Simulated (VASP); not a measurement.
# Single-point calculation, with input and output: Ge (part 1 of 4)

System: Ge (36 atoms in the cell).
Method: Kohn-Sham DFT of a periodic cell, LDA, VASP PAW LDA potentials, recommended, no spin polarisation (VASP 6.6.1).

The structure derives from an entry of the Crystallography Open Database. It belongs to a series of runs on one base structure; here: grid = ENCUT=400 dk=0.45 cell=3x3x2 ISMEAR=0 SIGMA=0.05 LREAL=Auto EDIFF=0.0001.

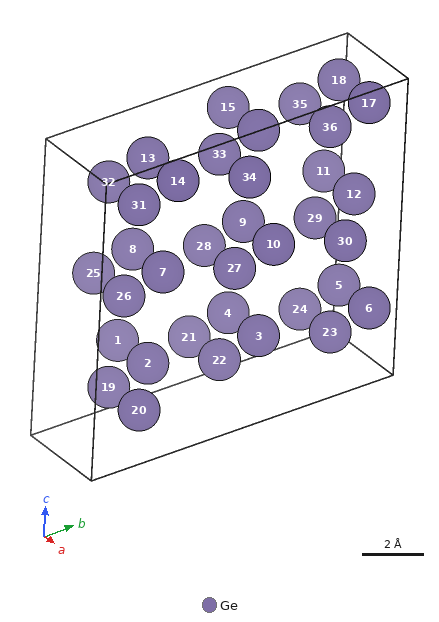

Figure 1. The input geometry (spheres-only view of the reduced cell, seen slightly off an axis; atoms are numbered from 1 in the order of the input). An atom can appear more than once, as a periodic image.

**INCAR**
```
PREC = Accurate
ENCUT = 400
EDIFF = 1E-4
ISMEAR = 0
SIGMA = 0.05
LREAL = Auto
LASPH = T
NELM = 120
ALGO = Fast
ISIF = 2
LWAVE = F
LCHARG = F
GGA = CA
NBANDS = 264
NCORE = 1
KPAR = 2
```

**KPOINTS**
```
regular mesh
0
Gamma
  2 2 3
```

**POSCAR**
```
Ge
1.0
    0.0000000000      8.4867300000      8.4867300000
    8.4867300000      0.0000000000      8.4867300000
    5.6578200000      5.6578200000      0.0000000000
Ge
36
Direct
    0.2500000000      0.2500000000      0.3750000000
    0.2500000000      0.2500000000      0.8750000000
    0.2500000000      0.5833333333      0.3750000000
    0.2500000000      0.5833333333      0.8750000000
    0.2500000000      0.9166666667      0.3750000000
    0.2500000000      0.9166666667      0.8750000000
    0.5833333333      0.2500000000      0.3750000000
    0.5833333333      0.2500000000      0.8750000000
    0.5833333333      0.5833333333      0.3750000000
    0.5833333333      0.5833333333      0.8750000000
    0.5833333333      0.9166666667      0.3750000000
    0.5833333333      0.9166666667      0.8750000000
    0.9166666667      0.2500000000      0.3750000000
    0.9166666667      0.2500000000      0.8750000000
    0.9166666667      0.5833333333      0.3750000000
    0.9166666667      0.5833333333      0.8750000000
    0.9166666667      0.9166666667      0.3750000000
    0.9166666667      0.9166666667      0.8750000000
    0.1666666667      0.1666666667      0.2500000000
    0.1666666667      0.1666666667      0.7500000000
    0.1666666667      0.5000000000      0.2500000000
    0.1666666667      0.5000000000      0.7500000000
    0.1666666667      0.8333333333      0.2500000000
    0.1666666667      0.8333333333      0.7500000000
    0.5000000000      0.1666666667      0.2500000000
    0.5000000000      0.1666666667      0.7500000000
    0.5000000000      0.5000000000      0.2500000000
    0.5000000000      0.5000000000      0.7500000000
    0.5000000000      0.8333333333      0.2500000000
    0.5000000000      0.8333333333      0.7500000000
    0.8333333333      0.1666666667      0.2500000000
    0.8333333333      0.1666666667      0.7500000000
    0.8333333333      0.5000000000      0.2500000000
    0.8333333333      0.5000000000      0.7500000000
    0.8333333333      0.8333333333      0.2500000000
    0.8333333333      0.8333333333      0.7500000000
```

Machine: 4 threads of Intel Xeon @ 2.50GHz (Skylake/Cascade Lake), 64 GiB of memory available, shared host.

Command:
```bash
cat potpaw_LDA.64/Ge_d/POTCAR > POTCAR
mpirun -np 4 vasp_std > vasp.out
```

**OSZICAR**
```
N       E                     dE             d eps       ncg     rms          rms(c)
DAV:   1     0.885560020654E+04    0.88556E+04   -0.18257E+05  3320   0.460E+03
DAV:   2     0.200208019242E+04   -0.68535E+04   -0.67676E+04  3168   0.114E+03
DAV:   3     0.146185997295E+03   -0.18559E+04   -0.18315E+04  3304   0.319E+02
DAV:   4    -0.166520952513E+03   -0.31271E+03   -0.30240E+03  3560   0.122E+02
DAV:   5    -0.188507676866E+03   -0.21987E+02   -0.21703E+02  3392   0.330E+01    0.150E+01
RMM:   6    -0.186907909117E+03    0.15998E+01   -0.70009E+00  3685   0.614E+00    0.834E+00
RMM:   7    -0.186009500440E+03    0.89841E+00   -0.37692E+00  3790   0.406E+00    0.819E-01
RMM:   8    -0.186127860040E+03   -0.11836E+00   -0.11666E+00  4400   0.213E+00    0.788E-01
RMM:   9    -0.186146607781E+03   -0.18748E-01   -0.17717E-01  5021   0.805E-01    0.683E-01
RMM:  10    -0.186150733986E+03   -0.41262E-02   -0.31088E-02  4025   0.241E-01    0.183E-01
RMM:  11    -0.186154212841E+03   -0.34789E-02   -0.31498E-02  3830   0.217E-01    0.635E-02
RMM:  12    -0.186159182121E+03   -0.49693E-02   -0.35463E-02  2918   0.677E-02    0.889E-02
RMM:  13    -0.186163476986E+03   -0.42949E-02   -0.36366E-02  2006   0.492E-02    0.539E-02
RMM:  14    -0.186166703515E+03   -0.32265E-02   -0.28784E-02  1978   0.497E-02    0.467E-02
RMM:  15    -0.186169314386E+03   -0.26109E-02   -0.23842E-02  2008   0.225E-02    0.430E-02
RMM:  16    -0.186171132390E+03   -0.18180E-02   -0.16451E-02  2039   0.196E-02    0.383E-02
RMM:  17    -0.186172553461E+03   -0.14211E-02   -0.12996E-02  1978   0.190E-02    0.363E-02
RMM:  18    -0.186173453861E+03   -0.90040E-03   -0.80936E-03  1447   0.181E-02    0.362E-02
RMM:  19    -0.186174108212E+03   -0.65435E-03   -0.59311E-03  1431   0.160E-02    0.401E-02
RMM:  20    -0.186174437437E+03   -0.32923E-03   -0.33232E-03  1880   0.229E-02    0.293E-02
RMM:  21    -0.186174658638E+03   -0.22120E-03   -0.23162E-03  1996   0.240E-02    0.193E-02
RMM:  22    -0.186174781706E+03   -0.12307E-03   -0.12284E-03   706   0.996E-03    0.194E-02
RMM:  23    -0.186174859686E+03   -0.77980E-04   -0.79240E-04   649   0.985E-03
   1 F= -.18617486E+03 E0= -.18617001E+03  d E =-.970373E-02
```

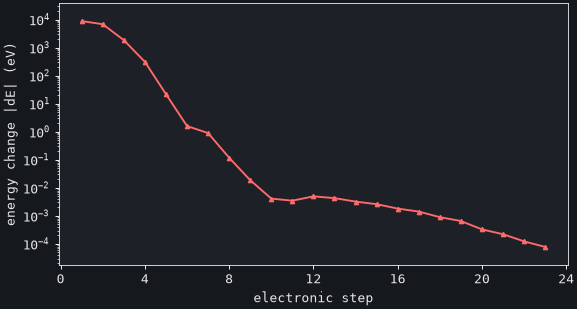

Figure 2. Convergence of the self-consistent field: energy change |dE| against the electronic step. It takes 23 electronic steps.

**Parts of OUTCAR**
```
PREC = Accurate
   ENCUT = 400
   EDIFF = 1E-4
   ISMEAR = 0
   LREAL = Auto
   LASPH = T
   NELM = 120
   ISIF = 2
   GGA = CA

 Found      6 irreducible k-points:

 Following reciprocal coordinates:
            Coordinates               Weight
  0.000000  0.000000  0.000000      1.000000
  0.500000  0.000000  0.000000      2.000000
  0.500000  0.500000  0.000000      1.000000
  0.000000  0.000000  0.333333      2.000000
  0.500000  0.000000  0.333333      4.000000
  0.500000  0.500000  0.333333      2.000000
   k-points           NKPTS =      6   k-points in BZ     NKDIM =      6   number of bands    NBANDS=    264
   number of dos      NEDOS =    301   number of ions     NIONS =     36
   total plane-waves  NPLWV = 345600
   dimension x,y,z NGX =    80 NGY =   80 NGZ =   54
   dimension x,y,z NGXF=   160 NGYF=  160 NGZF=  108
   ions per type =              36
   NGX,Y,Z   is equivalent  to a cutoff of  11.08, 11.08, 11.22 a.u.
   NGXF,Y,Z  is equivalent  to a cutoff of  22.16, 22.16, 22.44 a.u.
 SYSTEM =  unknown system
   PREC   = accura    normal or accurate (medium, high low for compatibility)
   ISTART =      0    job   : 0-new  1-cont  2-samecut
   ICHARG =      2    charge: 1-file 2-atom 10-const
   ISPIN  =      1    spin polarized calculation?
   LNONCOLLINEAR =      F non collinear calculations
   LSORBIT =      F    spin-orbit coupling
   LASPH  =      T    aspherical Exc in radial PAW
   ENCUT  =  400.0 eV  29.40 Ry    5.42 a.u.  19.57 19.57 13.05*2*pi/ulx,y,z
   NELM   =    120;   NELMIN=  2; NELMDL= -5     # of ELM steps
   EDIFF  = 0.1E-03   stopping-criterion for ELM
   LREAL  =      T    real-space projection
   EDIFFG = 0.1E-02   stopping-criterion for IOM
   NSW    =      0    number of steps for IOM
   IBRION =     -1    ionic relax: 0-MD 1-quasi-New 2-CG
   NFREE  =      0    steps in history (QN), initial steepest desc. (CG)
   ISIF   =      2    stress and relaxation
   ISYM   =      2    0-nonsym 1-usesym 2-fastsym
   POTIM  = 0.5000    time-step for ionic-motion
   TEBEG  =    0.0;   TEEND  =   0.0 temperature during run
   PSTRESS=    0.0 pullay stress
   NELECT =     504.0000    total number of electrons
   NUPDOWN=      -1.0000    fix difference up-down
   EMIN   =  10.00;   EMAX   =-10.00  energy-range for DOS
   EFERMI =   0.00;   METHOD = LEGACY
   ISMEAR =     0;   SIGMA  =   0.05  broadening in eV -4-tet -1-fermi 0-gaus
   EFERMI_NEDOS =   21; number of points for ismear=-14 and -15
   IALGO  =     68    algorithm
   IMIX   =      4    mixing-type and parameters
     AMIX     =   0.40;   BMIX     =  1.00
     AMIX_MAG =   1.60;   BMIX_MAG =  1.00
  volume/ion in A,a.u.               =      22.64       152.78
  Fermi-wavevector in a.u.,A,eV,Ry     =   1.394756  2.635708 26.468033  1.945346
  Thomas-Fermi vector in A             =   2.518275
   LORBIT       =      0    0 simple, 1 ext, 2 COOP (PROOUT), +10 PAW based schemes
   GGA     = CA    functional components
   LHFCALC =     F    Hartree Fock is set to
   AEXX    =    0.0000 exact exchange contribution
   IVDW    =     0    specifies the selected vdW correction
   LEPSILON=     F    determine dielectric tensor
   LRPA    =     F    only Hartree local field effects (RPA)
 non-spin polarized calculation
 RMM-DIIS sequential band-by-band and
 Gauss-broadening in eV      SIGMA  =   0.05
  energy-cutoff  :      400.00
  volume of cell :      815.00
 maximum number of plane-waves:     14841
 NGX is ok and might be reduce to    80
   NGX = 39   NGY = 39   NGZ = 27

 number of electron     504.0000007 magnetization

 Free energy of the ion-electron system (eV)
  ---------------------------------------------------
  ext. energy  EPLUGINS =         0.00000000
  ---------------------------------------------------
  free energy    TOTEN  =      -186.17485969 eV

  energy without entropy =     -186.16515596  energy(sigma->0) =     -186.17000782

 E-fermi :   4.7404     XC(G=0): -10.2842     alpha+bet :-10.3261

 val. band max:        4.7327397470   @ k =   0.0000   0.0000   0.0000
 cond. band min:       4.7950704969   @ k =   0.5000   0.0000   0.0000
 fundamental gap:      0.0623307498
 Fermi energy:         4.7403545678

 k-point     1 :       0.0000    0.0000    0.0000
  band No.  band energies     occupation
      1     -20.2497      2.00000
      2     -20.2497      2.00000
      3     -20.2473      2.00000
      4     -20.2473      2.00000
      5     -20.2413      2.00000
      6     -20.2413      2.00000
      7     -20.2413      2.00000
      8     -20.2413      2.00000
      9     -20.2369      2.00000
     10     -20.2369      2.00000
     11     -20.2354      2.00000
     12     -20.2354      2.00000
     13     -20.2329      2.00000
     14     -20.2329      2.00000
     15     -20.2303      2.00000
     16     -20.2303      2.00000
     17     -20.2303      2.00000
     18     -20.2303      2.00000
     19     -20.2292      2.00000
     20     -20.2292      2.00000
     21     -20.2242      2.00000
     22     -20.2242      2.00000
     23     -20.2242      2.00000
     24     -20.2241      2.00000
     25     -20.2225      2.00000
     26     -20.2225      2.00000
     27     -20.2200      2.00000
     28     -20.2200      2.00000
     29     -20.2200      2.00000
     30     -20.2200      2.00000
     31     -20.2199      2.00000
     32     -20.2198      2.00000
     33     -20.2198      2.00000
     34     -20.2198      2.00000
     35     -20.1981      2.00000
     36     -20.1981      2.00000
     37     -20.1979      2.00000
     38     -20.1931      2.00000
     39     -20.1931      2.00000
     40     -20.1848      2.00000
     41     -20.1848      2.00000
     42     -20.1848      2.00000
     43     -20.1848      2.00000
     44     -20.1802      2.00000
     45     -20.1620      2.00000
     46     -20.1620      2.00000
     47     -20.1597      2.00000
     48     -20.1596      2.00000
     49     -20.1592      2.00000
     50     -20.1592      2.00000
     51     -20.1592      2.00000
     52     -20.1592      2.00000
     53     -20.1436      2.00000
     54     -20.1436      2.00000
     55     -20.1368      2.00000
     56     -20.1368      2.00000
     57     -20.1251      2.00000
     58     -20.1251      2.00000
     59     -20.1251      2.00000
     60     -20.1251      2.00000
     61     -20.1251      2.00000
     62     -20.1251      2.00000
     63     -20.1251      2.00000
     64     -20.1251      2.00000
     65     -20.1198      2.00000
     66     -20.1198      2.00000
     67     -20.1182      2.00000
     68     -20.1182      2.00000
     69     -20.1036      2.00000
     70     -20.1036      2.00000
     71     -20.0986      2.00000
     72     -20.0986      2.00000
     73     -20.0947      2.00000
     74     -20.0947      2.00000
     75     -20.0947      2.00000
     76     -20.0947      2.00000
     77     -20.0868      2.00000
     78     -20.0868      2.00000
     79     -20.0774      2.00000
     80     -20.0774      2.00000
     81     -20.0774      2.00000
     82     -20.0773      2.00000
     83     -20.0761      2.00000
     84     -20.0761      2.00000
     85     -20.0735      2.00000
     86     -20.0735      2.00000
     87     -20.0674      2.00000
     88     -20.0674      2.00000
     89     -20.0643      2.00000
     90     -20.0643      2.00000
     91     -20.0580      2.00000
     92     -20.0580      2.00000
     93     -20.0563      2.00000
     94     -20.0563      2.00000
     95     -20.0538      2.00000
     96     -20.0538      2.00000
     97     -20.0380      2.00000
     98     -20.0380      2.00000
     99     -20.0379      2.00000
    100     -20.0379      2.00000
    101     -20.0343      2.00000
    102     -20.0343      2.00000
    103     -20.0226      2.00000
    104     -20.0226      2.00000
    105     -20.0191      2.00000
    106     -20.0191      2.00000
    107     -20.0191      2.00000
    108     -20.0191      2.00000
    109     -20.0089      2.00000
    110     -20.0089      2.00000
    111     -19.9962      2.00000
    112     -19.9962      2.00000
    113     -19.9924      2.00000
    114     -19.9924      2.00000
    115     -19.9918      2.00000
    116     -19.9918      2.00000
    117     -19.9908      2.00000
    118     -19.9908      2.00000
    119     -19.9858      2.00000
    120     -19.9858      2.00000
    121     -19.9856      2.00000
    122     -19.9856      2.00000
    123     -19.9824      2.00000
    124     -19.9824      2.00000
    125     -19.9824      2.00000
    126     -19.9824      2.00000
    127     -19.9824      2.00000
    128     -19.9824      2.00000
    129     -19.9824      2.00000
    130     -19.9824      2.00000
    131     -19.9751      2.00000
    132     -19.9751      2.00000
    133     -19.9751      2.00000
    134     -19.9751      2.00000
    135     -19.9718      2.00000
    136     -19.9665      2.00000
    137     -19.9665      2.00000
    138     -19.9665      2.00000
    139     -19.9665      2.00000
    140     -19.9517      2.00000
    141     -19.9517      2.00000
    142     -19.9515      2.00000
    143     -19.9389      2.00000
    144     -19.9389      2.00000
    145     -19.9380      2.00000
    146     -19.9380      2.00000
    147     -19.9135      2.00000
    148     -19.9135      2.00000
    149     -19.9135      2.00000
    150     -19.9135      2.00000
    151     -19.9133      2.00000
    152     -19.9133      2.00000
    153     -19.9133      2.00000
    154     -19.9133      2.00000
    155     -19.9105      2.00000
    156     -19.9105      2.00000
    157     -19.9095      2.00000
    158     -19.9095      2.00000
    159     -19.9094      2.00000
    160     -19.9094      2.00000
    161     -19.9017      2.00000
    162     -19.9017      2.00000
    163     -19.8994      2.00000
    164     -19.8994      2.00000
    165     -19.8994      2.00000
    166     -19.8994      2.00000
    167     -19.8987      2.00000
    168     -19.8987      2.00000
    169     -19.8962      2.00000
    170     -19.8962      2.00000
    171     -19.8932      2.00000
    172     -19.8932      2.00000
    173     -19.8892      2.00000
    174     -19.8892      2.00000
    175     -19.8892      2.00000
    176     -19.8892      2.00000
    177     -19.8840      2.00000
    178     -19.8840      2.00000
    179     -19.8817      2.00000
    180     -19.8817      2.00000
    181      -8.0725      2.00000
    182      -6.8047      2.00000
    183      -6.8047      2.00000
    184      -6.8047      2.00000
    185      -6.8047      2.00000
    186      -6.2946      2.00000
    187      -6.2946      2.00000
    188      -6.1428      2.00000
    189      -6.1428      2.00000
    190      -5.9848      2.00000
    191      -5.2261      2.00000
    192      -5.2261      2.00000
    193      -5.2260      2.00000
    194      -5.2260      2.00000
    195      -5.0934      2.00000
    196      -5.0934      2.00000
    197      -5.0883      2.00000
    198      -5.0883      2.00000
    199      -3.1741      2.00000
    200      -3.1741      2.00000
    201      -3.1437      2.00000
    202      -3.1437      2.00000
    203      -3.0013      2.00000
    204      -3.0013      2.00000
    205      -3.0013      2.00000
    206      -3.0013      2.00000
    207      -2.9050      2.00000
    208      -2.1732      2.00000
    209      -2.1732      2.00000
    210      -1.5131      2.00000
    211      -1.5131      2.00000
    212      -1.3981      2.00000
    213      -1.3981      2.00000
    214      -1.3981      2.00000
    215      -1.3981      2.00000
    216       0.2573      2.00000
    217       0.2573      2.00000
    218       0.5644      2.00000
    219       0.5644      2.00000
    220       0.9771      2.00000
    221       0.9771      2.00000
    222       0.9771      2.00000
    223       0.9771      2.00000
    224       1.3853      2.00000
    225       1.3853      2.00000
    226       1.8424      2.00000
    227       1.8424      2.00000
    228       1.9673      2.00000
    229       1.9673      2.00000
    230       1.9673      2.00000
    231       1.9673      2.00000
    232       2.1246      2.00000
    233       2.1246      2.00000
    234       2.1246      2.00000
    235       2.1246      2.00000
    236       2.4187      2.00000
    237       2.4187      2.00000
    238       3.2507      2.00000
    239       3.2507      2.00000
    240       3.3272      2.00000
    241       3.3274      2.00000
    242       3.5648      2.00000
    243       3.5648      2.00000
    244       3.5648      2.00000
    245       3.5648      2.00000
    246       3.5650      2.00000
    247       3.5650      2.00000
    248       3.5650      2.00000
    249       3.5650      2.00000
    250       4.5899      1.99998
    251       4.7325      1.17610
    252       4.7327      1.17138
    253       4.7327      1.17053
    254       4.7956      0.11806
    255       5.0243      0.00000
    256       5.0243      0.00000
    257       5.0243      0.00000
    258       5.0284      0.00000
    259       5.3068      0.00000
```
